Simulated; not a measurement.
# ZrH₂ (singlet): wB97M-V, B2PLYP, RKS PBE0, RPA-PBE over a scan of the angle H2–Zr1–H3, def2-SVP

Aim: run ZrH₂ (singlet) with these functionals over a scan of the angle H2–Zr1–H3, and hold them against the top wave-function level at the same points.

Method: def2-SVP, all electrons in the functionals, frozen cores in the correlation of double hybrids and RPA; program: unnamed code, Gaussian basis.

Plan: wB97M-V, B2PLYP, RKS PBE0, RPA-PBE, at 68.4°; 92.0°; 101.4°; 125.1°; 142.2°; 158.2°; 180.0°.

21 further runs of the same task are left out: 14 for a known fault of the program, 5 that didn't finish, 2 set aside as unsound or not needed.

## 1. The system

The geometry derives from a PBE0/def2-TZVP stationary point (not a proven minimum). One angle is set to the value named; bond lengths are kept. No spin-orbit coupling is included. Elements past krypton take def2 core potentials.

3 atoms, charge 0, spin multiplicity 1.

Atoms are counted from 1 here; the program's logs count them from 0.

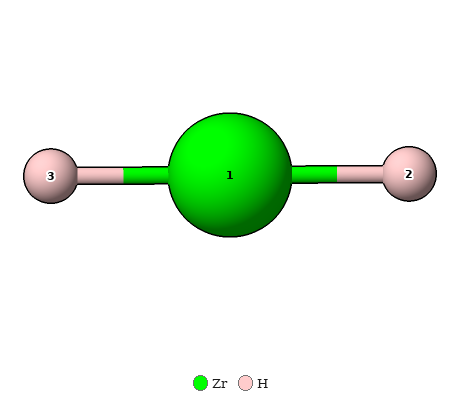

The structure; zirconium green, hydrogen pink; atoms are numbered from 1 in the order of the file.

No dispersion term is added; wB97M-V holds VV10 nonlocal correlation.

The geometry shown and the zero of energy belong to the point 180.0°. The yardstick, FCI, and other wave-function levels (R restricted, U unrestricted, valence and pair active spaces) come from earlier runs.

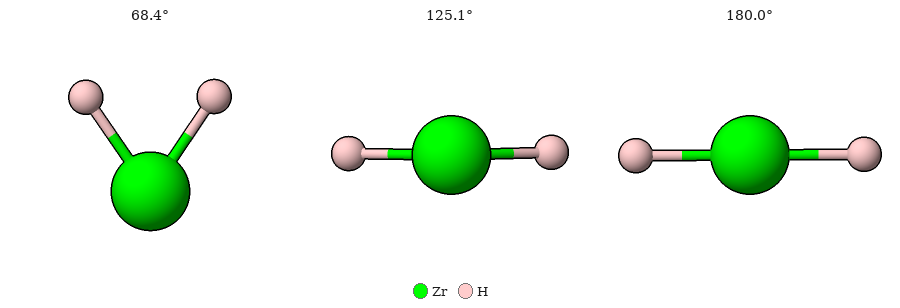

Three points of the scan; sticks are drawn by distance.

## 2. wB97M-V, 68.4°

The input, in.yaml:

```yaml
crystal:
  periodic: [false, false, false]
  atoms:
    - {symbol: Zr, position_ang: [-0.034490, 0.000000, 0.000000]}
    - {symbol: H, position_ang: [1.560783, 0.000000, -1.084146]}
    - {symbol: H, position_ang: [1.560783, 0.000000, 1.084146]}
basis:
  gaussian: {orbitals: def2-SVP}
magnetization: {spin_polarized: true, initial_magnetization: 0}
hamiltonian: {xc: {name: wB97M-V}}
output: {orbitals: {seedname: orbitals}}
```

Command:

```sh
> dft run in.yaml --threads 1 --pin off --events-out ev --progress --plain --max-ram 2393MiB
```

Output, shortened:

```text
Functional definition: wB97M-V
  name "wB97M-V"
  cite "Mardirossian & Head-Gordon, J. Chem. Phys. 144, 214110 (2016) doi:10.1063/1.4952647"
  cite "Becke, J. Chem. Phys. 107, 8554 (1997) doi:10.1063/1.475007"
  cite "Vydrov & Van Voorhis, J. Chem. Phys. 133, 244103 (2010) doi:10.1063/1.3521275"
  # Of w^i u^j: cxij and so on, Table III.
[...]
  gx(w, u) = 1 - cx + cx01*u + cx10*w
  gss(w, u) = css00 + css04*u^4 + css10*w + css20*w^2 + css43*w^4*u^3
  gos(w, u) = cos00 + cos10*w + (cos20 + cos21*u)*w^2 + (cos60 + cos61*u)*w^6
[...]
      + integral(e_c_pw_mod_opposite_spin*gos(b97_w_opposite, b97_u_opposite)) + vv10(b, c)
423 factors; their error is unknown
128 factors; integrals over basis functions are off by at most 6.4e-5 eV
[...]
mean field -1305.35571632 eV, -47.9709377728 hartree, gradient 8.6e-6 eV, S^2 0.739521; 9 other end points of the search recorded, 0 dependent functions left out
reference -1305.35576624 eV, -47.9709396076 hartree; 7, 7 occupied and 34, 34 virtual orbitals, 423 factors
Total energy: -1305.35576624 eV, -47.9709396076 hartree
```

Run time: 94 s. Hardware: 1 thread of Intel Xeon at 2.50GHz, shared host; peak memory 0.26 GiB.

From the report: ⟨S²⟩ of the determinant 0.740 (pure singlet: 0.00). The determinant is far from a pure spin state, so its energy mixes those of several spin states (harmless only where they are near-degenerate, as at dissociation).

## 3. wB97M-V, 92.0°

The input, in.yaml:

```yaml
crystal:
  periodic: [false, false, false]
  atoms:
    - {symbol: Zr, position_ang: [-0.028968, 0.000000, 0.000000]}
    - {symbol: H, position_ang: [1.310889, 0.000000, -1.387463]}
    - {symbol: H, position_ang: [1.310889, 0.000000, 1.387463]}
basis:
  gaussian: {orbitals: def2-SVP}
magnetization: {spin_polarized: true, initial_magnetization: 0}
hamiltonian: {xc: {name: wB97M-V}}
output: {orbitals: {seedname: orbitals}}
```

Same command.

Output, shortened:

```text
Functional definition: wB97M-V
  name "wB97M-V"
  cite "Mardirossian & Head-Gordon, J. Chem. Phys. 144, 214110 (2016) doi:10.1063/1.4952647"
  cite "Becke, J. Chem. Phys. 107, 8554 (1997) doi:10.1063/1.475007"
  cite "Vydrov & Van Voorhis, J. Chem. Phys. 133, 244103 (2010) doi:10.1063/1.3521275"
  # Of w^i u^j: cxij and so on, Table III.
[...]
  gx(w, u) = 1 - cx + cx01*u + cx10*w
[...]
      + integral(e_c_pw_mod_opposite_spin*gos(b97_w_opposite, b97_u_opposite)) + vv10(b, c)
423 factors; their error is unknown
128 factors; integrals over basis functions are off by at most 5.5e-5 eV
[...]
mean field -1305.74269404 eV, -47.9851589420 hartree, gradient 6.4e-6 eV, S^2 0.862736; 7 other end points of the search recorded, 0 dependent functions left out
reference -1305.74274611 eV, -47.9851608555 hartree; 7, 7 occupied and 34, 34 virtual orbitals, 423 factors
Total energy: -1305.74274611 eV, -47.9851608555 hartree
```

It took 68 s on 1 thread of Intel Xeon at 2.50GHz, shared host; peak memory 0.26 GiB.

From the report: ⟨S²⟩ of the determinant 0.863 (pure singlet: 0.00). The determinant is far from a pure spin state, so its energy mixes those of several spin states (harmless only where they are near-degenerate, as at dissociation).

## 4. wB97M-V, 101.4°

The input, in.yaml:

```yaml
crystal:
  periodic: [false, false, false]
  atoms:
    - {symbol: Zr, position_ang: [-0.026413, 0.000000, 0.000000]}
    - {symbol: H, position_ang: [1.195252, 0.000000, -1.492583]}
    - {symbol: H, position_ang: [1.195252, 0.000000, 1.492583]}
basis:
  gaussian: {orbitals: def2-SVP}
magnetization: {spin_polarized: true, initial_magnetization: 0}
hamiltonian: {xc: {name: wB97M-V}}
output: {orbitals: {seedname: orbitals}}
```

Launched as before.

Output, shortened:

```text
Functional definition: wB97M-V
  name "wB97M-V"
  cite "Mardirossian & Head-Gordon, J. Chem. Phys. 144, 214110 (2016) doi:10.1063/1.4952647"
  cite "Becke, J. Chem. Phys. 107, 8554 (1997) doi:10.1063/1.475007"
  cite "Vydrov & Van Voorhis, J. Chem. Phys. 133, 244103 (2010) doi:10.1063/1.3521275"
  # Of w^i u^j: cxij and so on, Table III.
[...]
  gx(w, u) = 1 - cx + cx01*u + cx10*w
[...]
      + integral(e_c_pw_mod_opposite_spin*gos(b97_w_opposite, b97_u_opposite)) + vv10(b, c)
423 factors; their error is unknown
128 factors; integrals over basis functions are off by at most 5.9e-5 eV
[...]
mean field -1305.88160851 eV, -47.9902639545 hartree, gradient 4.3e-6 eV, S^2 0.864933; 7 other end points of the search recorded, 0 dependent functions left out
reference -1305.88166157 eV, -47.9902659043 hartree; 7, 7 occupied and 34, 34 virtual orbitals, 423 factors
Total energy: -1305.88166157 eV, -47.9902659043 hartree
```

Wall time 58 s (1 thread of Intel Xeon at 2.50GHz, shared host); peak memory 0.25 GiB.

From the report: ⟨S²⟩ of the determinant 0.865 (pure singlet: 0.00). The determinant is far from a pure spin state, so its energy mixes those of several spin states (harmless only where they are near-degenerate, as at dissociation).

## 5. wB97M-V, 125.1°

The input, in.yaml:

```yaml
crystal:
  periodic: [false, false, false]
  atoms:
    - {symbol: Zr, position_ang: [-0.019223, 0.000000, 0.000000]}
    - {symbol: H, position_ang: [0.869904, 0.000000, -1.711643]}
    - {symbol: H, position_ang: [0.869904, 0.000000, 1.711643]}
basis:
  gaussian: {orbitals: def2-SVP}
magnetization: {spin_polarized: true, initial_magnetization: 0}
hamiltonian: {xc: {name: wB97M-V}}
output: {forces: true, orbitals: {seedname: orbitals}}
```

The command is unchanged.

Output:

```text
Functional definition: wB97M-V
  name "wB97M-V"
  cite "Mardirossian & Head-Gordon, J. Chem. Phys. 144, 214110 (2016) doi:10.1063/1.4952647"
  cite "Becke, J. Chem. Phys. 107, 8554 (1997) doi:10.1063/1.475007"
  cite "Vydrov & Van Voorhis, J. Chem. Phys. 133, 244103 (2010) doi:10.1063/1.3521275"
  # Of w^i u^j: cxij and so on, Table III.
  parameter omega = 0.3/bohr
  parameter cx = 0.15
  parameter cx01 = 1.007
  parameter cx10 = 0.259
  parameter css00 = 0.443
  parameter css04 = -1.437
  parameter css10 = -4.535
  parameter css20 = -3.390
  parameter css43 = 4.278
  parameter cos00 = 1.000
  parameter cos10 = 1.358
  parameter cos20 = 2.924
  parameter cos21 = -8.812
  parameter cos60 = -1.390
  parameter cos61 = 9.142
  parameter b = 6.0
  parameter c = 0.01
  gx(w, u) = 1 - cx + cx01*u + cx10*w
  gss(w, u) = css00 + css04*u^4 + css10*w + css20*w^2 + css43*w^4*u^3
  gos(w, u) = cos00 + cos10*w + (cos20 + cos21*u)*w^2 + (cos60 + cos61*u)*w^6
  exchange = spin_sum(e_x_unif_sr(omega)*gx(b97_w, b97_u_x)) + cx*exact_x_sr(omega) + exact_x_lr(omega)
  correlation = spin_sum(e_c_pw_mod_same_spin*gss(b97_w, b97_u_same))
      + integral(e_c_pw_mod_opposite_spin*gos(b97_w_opposite, b97_u_opposite)) + vv10(b, c)
436 factors; integrals over basis functions are off by at most 9.2e-4 eV
128 factors; integrals over basis functions are off by at most 7.0e-5 eV
mean field evaluation 1: about -1304.5310 eV, gradient 1.1e1 eV
mean field evaluation 2: about -1305.4083 eV, gradient 7.0e0 eV
mean field evaluation 4: about -1305.7289 eV, gradient 3.0e-1 eV
mean field evaluation 8: about -1305.7290 eV, gradient 5.6e-2 eV
mean field evaluation 16: about -1305.7294 eV, gradient 2.7e-4 eV
mean field evaluation 32: about -1306.0211 eV, gradient 2.2e-5 eV
mean field evaluation 64: about -1306.0062 eV, gradient 4.2e-1 eV
mean field -1306.02109452 eV, -47.9953899707 hartree, gradient 3.3e-8 eV, S^2 0.857691; 7 other end points of the search recorded, 0 dependent functions left out
the calculation of the forces begins
reference -1306.02114876 eV, -47.9953919642 hartree; 7, 7 occupied and 34, 34 virtual orbitals, 436 factors
Total energy: -1306.02114876 eV, -47.9953919642 hartree
Atom 0 at    -0.019223     0.000000     0.000000 Å, force     0.544052     0.000000     0.000000 eV/Å
Atom 1 at     0.869904     0.000000    -1.711643 Å, force    -0.272026    -0.000000     0.608574 eV/Å
Atom 2 at     0.869904     0.000000     1.711643 Å, force    -0.272026    -0.000000    -0.608574 eV/Å
Dipole moment:    -0.555221     0.000000    -0.000000 e Å
```

Run time: 74 s. Hardware: 1 thread of Intel Xeon at 2.50GHz, shared host; peak memory 0.25 GiB.

From the report: ⟨S²⟩ of the determinant 0.858 (pure singlet: 0.00). The determinant is far from a pure spin state, so its energy mixes those of several spin states (harmless only where they are near-degenerate, as at dissociation).

## 6. wB97M-V, 142.2°

The input, in.yaml:

```yaml
crystal:
  periodic: [false, false, false]
  atoms:
    - {symbol: Zr, position_ang: [-0.013508, 0.000000, 0.000000]}
    - {symbol: H, position_ang: [0.611264, 0.000000, -1.824809]}
    - {symbol: H, position_ang: [0.611264, 0.000000, 1.824809]}
basis:
  gaussian: {orbitals: def2-SVP}
magnetization: {spin_polarized: true, initial_magnetization: 0}
hamiltonian: {xc: {name: wB97M-V}}
output: {orbitals: {seedname: orbitals}}
```

Same command.

Output, shortened:

```text
Functional definition: wB97M-V
  name "wB97M-V"
  cite "Mardirossian & Head-Gordon, J. Chem. Phys. 144, 214110 (2016) doi:10.1063/1.4952647"
  cite "Becke, J. Chem. Phys. 107, 8554 (1997) doi:10.1063/1.475007"
  cite "Vydrov & Van Voorhis, J. Chem. Phys. 133, 244103 (2010) doi:10.1063/1.3521275"
  # Of w^i u^j: cxij and so on, Table III.
[...]
  gx(w, u) = 1 - cx + cx01*u + cx10*w
[...]
      + integral(e_c_pw_mod_opposite_spin*gos(b97_w_opposite, b97_u_opposite)) + vv10(b, c)
423 factors; their error is unknown
128 factors; integrals over basis functions are off by at most 7.2e-5 eV
[...]
mean field -1305.90776020 eV, -47.9912250112 hartree, gradient 7.6e-6 eV, S^2 0.863930; 8 other end points of the search recorded, 0 dependent functions left out
reference -1305.90781358 eV, -47.9912269730 hartree; 7, 7 occupied and 34, 34 virtual orbitals, 423 factors
Total energy: -1305.90781358 eV, -47.9912269730 hartree
```

Run time: 93 s. Hardware: 1 thread of Intel Xeon at 2.50GHz, shared host; peak memory 0.26 GiB.

From the report: ⟨S²⟩ of the determinant 0.864 (pure singlet: 0.00). The determinant is far from a pure spin state, so its energy mixes those of several spin states (harmless only where they are near-degenerate, as at dissociation).

## 7. wB97M-V, 158.2°

The input, in.yaml:

```yaml
crystal:
  periodic: [false, false, false]
  atoms:
    - {symbol: Zr, position_ang: [-0.007886, 0.000000, 0.000000]}
    - {symbol: H, position_ang: [0.356842, 0.000000, -1.894002]}
    - {symbol: H, position_ang: [0.356842, 0.000000, 1.894002]}
basis:
  gaussian: {orbitals: def2-SVP}
magnetization: {spin_polarized: true, initial_magnetization: 0}
hamiltonian: {xc: {name: wB97M-V}}
output: {orbitals: {seedname: orbitals}}
```

Launched as before.

Output, shortened:

```text
Functional definition: wB97M-V
  name "wB97M-V"
  cite "Mardirossian & Head-Gordon, J. Chem. Phys. 144, 214110 (2016) doi:10.1063/1.4952647"
  cite "Becke, J. Chem. Phys. 107, 8554 (1997) doi:10.1063/1.475007"
  cite "Vydrov & Van Voorhis, J. Chem. Phys. 133, 244103 (2010) doi:10.1063/1.3521275"
  # Of w^i u^j: cxij and so on, Table III.
[...]
  gx(w, u) = 1 - cx + cx01*u + cx10*w
[...]
      + integral(e_c_pw_mod_opposite_spin*gos(b97_w_opposite, b97_u_opposite)) + vv10(b, c)
423 factors; their error is unknown
128 factors; integrals over basis functions are off by at most 7.1e-5 eV
[...]
mean field -1305.68228474 eV, -47.9829389408 hartree, gradient 5.9e-6 eV, S^2 0.890828; 7 other end points of the search recorded, 0 dependent functions left out
reference -1305.68233645 eV, -47.9829408412 hartree; 7, 7 occupied and 34, 34 virtual orbitals, 423 factors
Total energy: -1305.68233645 eV, -47.9829408412 hartree
```

Run time: 2.3 min. Hardware: 1 thread of Intel Xeon at 2.50GHz, shared host; peak memory 0.26 GiB.

From the report: ⟨S²⟩ of the determinant 0.891 (pure singlet: 0.00). The determinant is far from a pure spin state, so its energy mixes those of several spin states (harmless only where they are near-degenerate, as at dissociation).

## 8. wB97M-V, 180.0°

The input, in.yaml:

```yaml
crystal:
  periodic: [false, false, false]
  atoms:
    - {symbol: Zr, position_ang: [0.000000, 0.000000, 0.000000]}
    - {symbol: H, position_ang: [0.000000, 0.000000, -1.928800]}
    - {symbol: H, position_ang: [0.000000, 0.000000, 1.928800]}
basis:
  gaussian: {orbitals: def2-SVP}
magnetization: {spin_polarized: true, initial_magnetization: 0}
hamiltonian: {xc: {name: wB97M-V}}
output: {orbitals: {seedname: orbitals}}
```

Same command.

Output, shortened:

```text
Functional definition: wB97M-V
  name "wB97M-V"
  cite "Mardirossian & Head-Gordon, J. Chem. Phys. 144, 214110 (2016) doi:10.1063/1.4952647"
  cite "Becke, J. Chem. Phys. 107, 8554 (1997) doi:10.1063/1.475007"
  cite "Vydrov & Van Voorhis, J. Chem. Phys. 133, 244103 (2010) doi:10.1063/1.3521275"
  # Of w^i u^j: cxij and so on, Table III.
[...]
  gx(w, u) = 1 - cx + cx01*u + cx10*w
[...]
      + integral(e_c_pw_mod_opposite_spin*gos(b97_w_opposite, b97_u_opposite)) + vv10(b, c)
423 factors; their error is unknown
128 factors; integrals over basis functions are off by at most 7.1e-5 eV
[...]
mean field -1305.47660968 eV, -47.9753805219 hartree, gradient 2.0e-5 eV, S^2 0.922691; 7 other end points of the search recorded, 0 dependent functions left out
reference -1305.47665980 eV, -47.9753823638 hartree; 7, 7 occupied and 34, 34 virtual orbitals, 423 factors
Total energy: -1305.47665980 eV, -47.9753823638 hartree
```

Wall time 43 s (1 thread of Intel Xeon at 2.50GHz, shared host); peak memory 0.25 GiB.

From the report: ⟨S²⟩ of the determinant 0.923 (pure singlet: 0.00). The determinant is far from a pure spin state, so its energy mixes those of several spin states (harmless only where they are near-degenerate, as at dissociation).

(Part 1 of 3 ends here.)
